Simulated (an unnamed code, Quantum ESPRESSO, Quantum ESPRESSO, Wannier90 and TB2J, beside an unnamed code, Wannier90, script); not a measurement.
## GaNi3: exchange couplings from Wannier functions

Aim: the exchange couplings of GaNi3 from a Wannier model by TB2J, checked against a sum over the plane-wave states themselves.

Main program and level: Quantum ESPRESSO, Wannier90 and TB2J, beside the unnamed code; PBEsol, plane waves, collinear spins.

### 1. Set-up

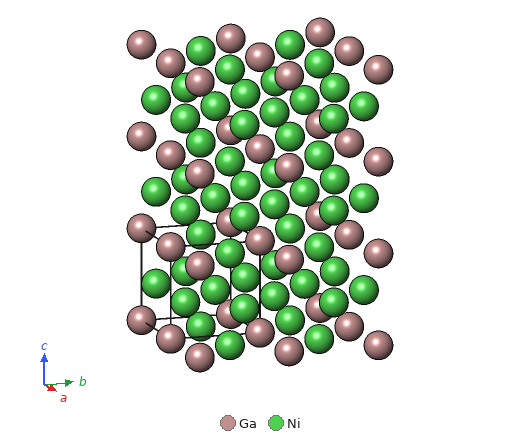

The cell as given, slightly off an axis (gallium pink, nickel green). 2×2×3 cells are drawn. Some periodic images of atoms are drawn too.

The cell is taken from the Materials Project. The cell comes from a database of computed structures and need not be a phase that has been made.

### 2. The magnetic state

Isotropic couplings come from the two spin channels of a collinear state, so this run has no spin–orbit coupling. It also sets the energy scale for the windows.

Starting order: signs ++− on the magnetic atoms.

File scf.in:

```
&control
  calculation = 'scf', prefix = 'w', outdir = './tmp', pseudo_dir = './pseudo'
/
&system
  ibrav = 0, nat = 4, ntyp = 3
  ecutwfc = 83
  occupations = 'smearing', smearing = 'fd', degauss = 0.003675
  nbnd = 51
  nspin = 2
  starting_magnetization(2) = 0.083
  starting_magnetization(3) = -0.083
/
&electrons
  conv_thr = 1e-09, mixing_beta = 0.4, mixing_mode = 'plain', electron_maxstep = 100
/
CELL_PARAMETERS angstrom
 3.53653842 0.00000000 0.00000000
 0.00000000 3.53653842 0.00000000
 0.00000000 0.00000000 3.53653842
ATOMIC_SPECIES
 Ga 1.0 Ga.upf
 Ni1 1.0 Ni.upf
 Ni2 1.0 Ni.upf
ATOMIC_POSITIONS crystal
 Ga 0.00000000 0.00000000 0.00000000
 Ni1 0.50000000 0.00000000 0.50000000
 Ni1 0.00000000 0.50000000 0.50000000
 Ni2 0.50000000 0.50000000 0.00000000
K_POINTS automatic
 6 6 6 0 0 0
```

Command:

```
$ OMP_NUM_THREADS=1 mpirun -n 2 pw.x -nk 2 -in scf.in > scf.out
```

Output:

```text
[excerpt: banner, timings and solver notes left out]
Program PWSCF v.7.5 starts
     bravais-lattice index     =            0
     lattice parameter (alat)  =       6.6831  a.u.
     unit-cell volume          =     298.4913 (a.u.)^3
     number of atoms/cell      =            4
     number of atomic types    =            3
     number of electrons       =        67.00
     number of Kohn-Sham states=           51
     kinetic-energy cutoff     =      83.0000  Ry
     charge density cutoff     =     332.0000  Ry
     scf convergence threshold =      1.0E-09
     mixing beta               =       0.4000
     number of iterations used =            8  plain     mixing
     Exchange-correlation= PBESOL
                           (   1   4  10   8   0   0   0)
     celldm(1)=   6.683089  celldm(2)=   0.000000  celldm(3)=   0.000000
     celldm(4)=   0.000000  celldm(5)=   0.000000  celldm(6)=   0.000000
     crystal axes: (cart. coord. in units of alat)
               a(1) = (   1.000000   0.000000   0.000000 )
               a(2) = (   0.000000   1.000000   0.000000 )
               a(3) = (   0.000000   0.000000   1.000000 )
     reciprocal axes: (cart. coord. in units 2 pi/alat)
               b(1) = (  1.000000  0.000000  0.000000 )
               b(2) = (  0.000000  1.000000  0.000000 )
               b(3) = (  0.000000  0.000000  1.000000 )
     PseudoPot. # 1 for Ga read from file:
     ./pseudo/Ga.upf
     Pseudo is Norm-conserving + core correction, Zval = 13.0
     Generated using ONCVPSP code by D. R. Hamann
     PseudoPot. # 2 for Ni read from file:
     ./pseudo/Ni.upf
     Pseudo is Norm-conserving + core correction, Zval = 18.0
     Generated using ONCVPSP code by D. R. Hamann
     PseudoPot. # 3 for Ni read from file:
     ./pseudo/Ni.upf
     Pseudo is Norm-conserving + core correction, Zval = 18.0
     Generated using ONCVPSP code by D. R. Hamann
     atomic species   valence    mass     pseudopotential
     Ga               13.00     1.00000     Ga( 1.00)
     Ni1              18.00     1.00000     Ni( 1.00)
     Ni2              18.00     1.00000     Ni( 1.00)
     Starting magnetic structure
     atomic species   magnetization
     Ga              0.000
     Ni1             0.083
     Ni2            -0.083
[... cut ...]
    16.1914  16.6283  16.6283  16.9449  17.4404  17.4404  17.6107  17.7742
    17.9841  18.0363  19.3124  19.3124  23.4816  25.6457  25.6457  26.6890
    30.3444  32.9874  32.9874  33.9447  38.0494  38.0494  38.4209  39.5390
    40.7636  40.7636  40.9870
          k = 0.3333-0.5000 0.3333 (  3818 PWs)   bands (ev):
   -84.1817 -84.1790 -84.1763 -44.7761 -44.7735 -44.7711 -44.7366 -44.6765
   -44.6689 -44.6663 -44.5911 -44.5835   3.9051   3.9055   3.9169   4.0014
     4.0241  11.3724  13.5756  14.1217  15.2099  15.6089  15.7003  15.9874
    16.4848  16.4917  16.5295  16.8186  17.4622  17.5171  17.7410  17.8550
    18.0267  18.4515  19.2343  19.4457  21.5203  23.2358  24.6708  25.7545
    34.0089  34.1466  35.4652  37.3986  38.0525  38.0726  38.1560  39.5881
    39.6704  40.0029  41.6960
          k =-0.5000-0.5000 0.3333 (  3800 PWs)   bands (ev):
   -84.1790 -84.1790 -84.1790 -44.7832 -44.7746 -44.7746 -44.7503 -44.6673
   -44.6673 -44.6591 -44.5885 -44.5778   3.8896   3.9053   3.9053   4.0109
     4.0345  11.5951  14.2170  14.2170  14.8024  15.6844  15.8896  15.8896
    16.5656  16.5656  16.6487  16.8864  17.5662  17.5662  17.6015  17.7930
    17.9661  18.3706  18.7961  18.7961  21.4443  23.7191  23.7191  24.1623
    34.6386  37.1116  37.1116  37.9289  38.1904  38.1904  39.6294  39.6372
    40.8991  40.8991  41.1772
     the Fermi energy is    18.3837 ev
!    total energy              =   -1158.69235486 Ry
     estimated scf accuracy    <          4.0E-10 Ry
     smearing contrib. (-TS)   =      -0.00215531 Ry
     internal energy E=F+TS    =   -1158.69019955 Ry
     The total energy is F=E-TS. E is the sum of the following terms:
     one-electron contribution =    -531.49348283 Ry
     hartree contribution      =     318.08148903 Ry
     xc contribution           =    -169.04456913 Ry
     ewald contribution        =    -776.23363662 Ry
     total magnetization       =     0.71 Bohr mag/cell
     absolute magnetization    =     0.86 Bohr mag/cell
     convergence has been achieved in  16 iterations
     XML data file, charge density, pseudopotentials, collected wavefunctions
     Called by init_run:
     Called by electrons:
     Called by c_bands:
     Called by *egterg:
     Called by h_psi:
                                        0.00s GPU  (    2006 calls)
     General routines
     Parallel routines
=------------------------------------------------------------------------------=
   JOB DONE.
=------------------------------------------------------------------------------=
=------------------------------------------------------------------------------=
   JOB DONE.
=------------------------------------------------------------------------------=
```

Elapsed: 2.2 min, on 2 MPI ranks of Arm Neoverse V2, shared host; 4.5 min of CPU time.

This step gave:

```yaml
fermi_energy: 18.38 eV
magnetization: 0.71 μB
absolute_magnetization: 0.86 μB
```

Spin moment in the sphere by atom:

| atom | spin moment in the sphere (μB) |
| --- | --- |
| Ga1 | -0.014 |
| Ni2 | 0.258 |
| Ni3 | 0.258 |
| Ni4 | 0.258 |

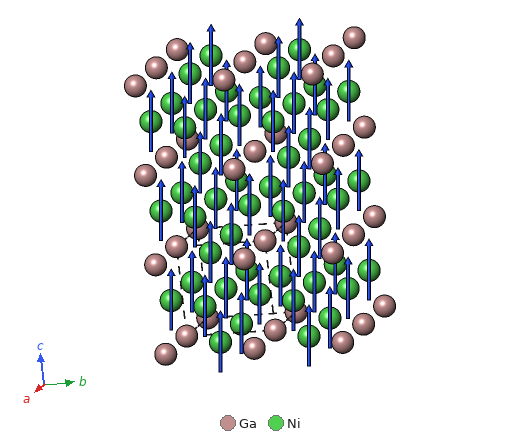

Spin moment in the sphere as arrows, the longest 0.258 μB. Up and down stand for the sign. Arrows give size and sign along the axis of quantisation, drawn up and down the page. 2×2×3 cells are drawn. Some periodic images of atoms are drawn too.

The largest moment ends at 0.26 μB, far under the largest typed one.

### 3. Non-self-consistent run

This interface needs every point of a uniform mesh, without symmetry, and many empty states for the outer window.

File nscf.in:

```
&control
  calculation = 'nscf', prefix = 'w', outdir = './tmp', pseudo_dir = './pseudo', verbosity = 'low'
/
&system
  ibrav = 0, nat = 4, ntyp = 3
  ecutwfc = 83
  occupations = 'smearing', smearing = 'fd', degauss = 0.003675
  nbnd = 81
  nspin = 2
  starting_magnetization(2) = 0.083
  starting_magnetization(3) = -0.083
  nosym = .true., noinv = .true.
/
&electrons
  conv_thr = 1e-09, mixing_beta = 0.4, mixing_mode = 'plain', electron_maxstep = 100, diago_full_acc = .true.
/
CELL_PARAMETERS angstrom
 3.53653842 0.00000000 0.00000000
 0.00000000 3.53653842 0.00000000
 0.00000000 0.00000000 3.53653842
ATOMIC_SPECIES
 Ga 1.0 Ga.upf
 Ni1 1.0 Ni.upf
 Ni2 1.0 Ni.upf
ATOMIC_POSITIONS crystal
 Ga 0.00000000 0.00000000 0.00000000
 Ni1 0.50000000 0.00000000 0.50000000
 Ni1 0.00000000 0.50000000 0.50000000
 Ni2 0.50000000 0.50000000 0.00000000
K_POINTS crystal
64
 0.0000000000 0.0000000000 0.0000000000 0.01562500
 0.0000000000 0.0000000000 0.2500000000 0.01562500
 0.0000000000 0.0000000000 0.5000000000 0.01562500
 ... (the rest of the uniform mesh)
```

Command:

```
$ OMP_NUM_THREADS=1 mpirun -n 2 pw.x -nk 2 -in nscf.in > nscf.out
```

Output:

```text
[excerpt: banner, timings and solver notes left out]
[banner, memory and clock lines left out]
     bravais-lattice index     =            0
     lattice parameter (alat)  =       6.6831  a.u.
     unit-cell volume          =     298.4913 (a.u.)^3
     number of atoms/cell      =            4
     number of atomic types    =            3
     number of electrons       =        67.00
     number of Kohn-Sham states=           81
     kinetic-energy cutoff     =      83.0000  Ry
     charge density cutoff     =     332.0000  Ry
[...]
new r_m :   0.2917 (alat units)  1.9493 (a.u.) for type    3
     The potential is recalculated from file :
     ./tmp/w.save/charge-density
     Starting wfcs are   39 randomized atomic wfcs +   42 random wfcs
     Band Structure Calculation
     End of band structure calculation
     Number of k-points >= 100: set verbosity='high' to print the bands.
     the Fermi energy is    18.3897 ev
     (compare with:    18.3837 eV, computed in scf)
     XML data file, pseudopotentials, collected wavefunctions
                                        0.00s GPU  (    2429 calls)
                                        0.00s GPU  (    2429 calls)
```

It took 3.3 min on 2 MPI ranks.

### 4. The interface to Wannier90, spin up

Overlaps and projections are written for Wannier90; the same call with spin_component = 'down' serves the other channel.

File pw2wan.in:

```
&inputpp
  outdir = './tmp', prefix = 'w', seedname = 'w_up'
  write_mmn = .true., write_amn = .true., spin_component = 'up'
/
```

Command:

```
$ OMP_NUM_THREADS=1 mpirun -n 2 pw2wannier90.x -in pw2wan.in > pw2wannier90_up.out
```

Output:

```text
[excerpt: banner, timings and solver notes left out]
[banner, memory and clock lines left out]
     Reading nscf_save data
     ./tmp/w.save/
     IMPORTANT: XC functional enforced from input :
     Exchange-correlation= PBESOL
                           (   1   4  10   8   0   0   0)
     Any further DFT definition will be discarded
     Please, verify this is what you really want
     Reading collected, re-writing distributed wavefunctions
      Spin CASE ( up )
  Wannier mode is: standalone
  -----------------
  *** Reading nnkp
  -----------------
[...]
[... cut ...]
    0.500000    0.500000    0.000000  2  4  1    1.000000
    0.500000    0.500000    0.000000  2  5  1    1.000000
  Reading data about k-point neighbours
  All neighbours are found
  Opening pp-files
  *** Compute  A projections
  Number of local k points =      128
  AMN calculated
  ---------------
  *** Compute  M
  ---------------
  Number of local k points =      128
  MMN calculated
  *** Orbital terms are not computed
  *** SHC terms are not computed
  ----------------
  *** Write bands
  ----------------
  *** Plot info is not printed
  *** Parity info is not printed
  ------------
  *** Stop pp
  ------------
     Internal routines:
     Internal routines:
```

The job ended after 39 s (2 MPI ranks).

### 5. Wannier90, spin up

The subspace is chosen for smoothness across the zone with the frozen states kept; with no localisation steps the functions are the projections of the trial orbitals on that subspace.

File w_up.win:

```
num_wann = 31
num_bands = 64
exclude_bands = 1-17
dis_win_max = 66.07
dis_froz_max = 21.38
dis_num_iter = 100
dis_conv_tol = 1e-7
dis_mix_ratio = 0.8
num_iter = 0
conv_tol = 1e-6
conv_window = 4
num_print_cycles = 50
guiding_centres = true
write_hr = true
write_xyz = true
begin projections
f=0.000000,0.000000,0.000000:s;p
f=0.500000,0.000000,0.500000:s;p;d
f=0.000000,0.500000,0.500000:s;p;d
f=0.500000,0.500000,0.000000:s;p;d
end projections
begin unit_cell_cart
ang
 3.53653842 0.00000000 0.00000000
 0.00000000 3.53653842 0.00000000
 0.00000000 0.00000000 3.53653842
end unit_cell_cart
begin atoms_frac
Ga 0.00000000 0.00000000 0.00000000
Ni 0.50000000 0.00000000 0.50000000
Ni 0.00000000 0.50000000 0.50000000
Ni 0.50000000 0.50000000 0.00000000
end atoms_frac
mp_grid = 4 4 4
begin kpoints
 0.0000000000 0.0000000000 0.0000000000
 0.0000000000 0.0000000000 0.2500000000
 0.0000000000 0.0000000000 0.5000000000
 ... (the rest of the uniform mesh)
end kpoints
```

Command:

```
$ OMP_NUM_THREADS=1 mpirun -n 2 wannier90.x w_up > wannier90_up.out
```

Output:

```text
[excerpt: banners, tables of k-points and intermediate centres left out]
                                    SYSTEM
                                    ------
                              Lattice Vectors (Ang)
                    a_1     3.536538   0.000000   0.000000
                    a_2     0.000000   3.536538   0.000000
                    a_3     0.000000   0.000000   3.536538
                   Unit Cell Volume:      44.23185  (Ang^3)
                        Reciprocal-Space Vectors (Ang^-1)
                    b_1     1.776648   0.000000   0.000000
[...]
 All done: wannier90 exiting
```

Read from the output:

```
gauge-invariant spread : 17.36 Å²
diagonal spread        : 0 Å²
off-diagonal spread    : 14.41 Å²
total spread           : 31.76 Å²
```

Interpolated by postw90 (geninterp) along a path through the zone, the model misses the run's bands near the Fermi energy by 15 meV r.m.s. (116 meV at most).

### 6. Wannier90, spin down

w_dn.win is the same file as w_up.win; the overlaps are those of the other spin channel.

Command:

```
$ OMP_NUM_THREADS=1 mpirun -n 2 wannier90.x w_dn > wannier90_dn.out
```

Output:

```text
[excerpt: banners, tables of k-points and intermediate centres left out]
                                    SYSTEM
                                    ------
                              Lattice Vectors (Ang)
                    a_1     3.536538   0.000000   0.000000
                    a_2     0.000000   3.536538   0.000000
                    a_3     0.000000   0.000000   3.536538
                   Unit Cell Volume:      44.23185  (Ang^3)
                        Reciprocal-Space Vectors (Ang^-1)
                    b_1     1.776648   0.000000   0.000000
[...]
 All done: wannier90 exiting
```

This step gave:

| Property | Result |
| --- | --- |
| gauge-invariant spread | 17.42 Å² |
| diagonal spread | 0 Å² |
| off-diagonal spread | 14.45 Å² |
| total spread | 31.87 Å² |

Interpolated by postw90 (geninterp) along a path through the zone, the model misses the run's bands near the Fermi energy by 11 meV r.m.s. (82 meV at most).

(Continued in part 2 of 2.)

[Logs and program files are shortened in this print: banners, set-up blocks, solver, clock and traceback lines can be left out without a mark of their own.]

[Logs are printed without paths, hosts, clocks, repeated set-up lines and the standing remarks that a program may print on its own settings, such as how far it seeks lower states.]

[Hosts, paths, dates, database ids (printed as entryN), source tags and the programs' standing remarks are cut or masked in the printed files.]

[Where a cell is said to come from a database of computed structures, the database is the Materials Project.]

[Lattice constants of own cells that a recipe calls measured were typed without a cited source.]
